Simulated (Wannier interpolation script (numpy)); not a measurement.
# MgRh: spin Hall effect against filling

MgRh, cubic, space group Pm3̄m (No. 221); a = 3.099 Å. The sum runs over 80 × 80 × 80 k-points of a Wannier model, built from a PBE run with spin–orbit coupling in the unnamed code on 4 × 4 × 4 points, with Fermi occupations at 100 K. Here σ^z_xy means spin along z carried along x by a field along y, in units of (ħ/e) S/cm; papers that use ħ/2e print twice the number. In this cubic crystal one number holds for every such set of perpendicular axes, up to the sign.

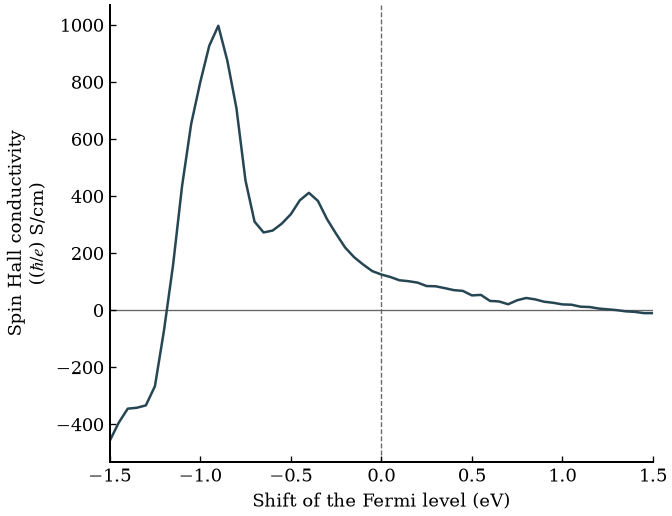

At the Fermi level the spin Hall conductivity is 125 (ħ/e) S/cm. It is sensitive to the filling: within 0.1 eV to either side it ranges from 104 to 159 (ħ/e) S/cm. The curve lies farthest from zero at −0.90 eV, with 996 (ħ/e) S/cm. Other potentials or Wannier functions can move such values by a tenth or more. Small kinks in the curve can come from the finite mesh. Shifting the Fermi level leaves the bands as they are, which real doping does only roughly. What impurities add to the effect isn't part of this sum. Whether MgRh has this structure at room temperature isn't tested here.

Values given without a source come from calculations.

Run time: 32 s on 2 threads of Arm Neoverse V1, shared host (Wannier interpolation script, sums over meshes up to 80×80×80, PBE, spin-orbit, MgRh, 2 atoms, k-mesh 4×4×4, cutoff 420 eV). The earlier runs whose files it reads are not counted.
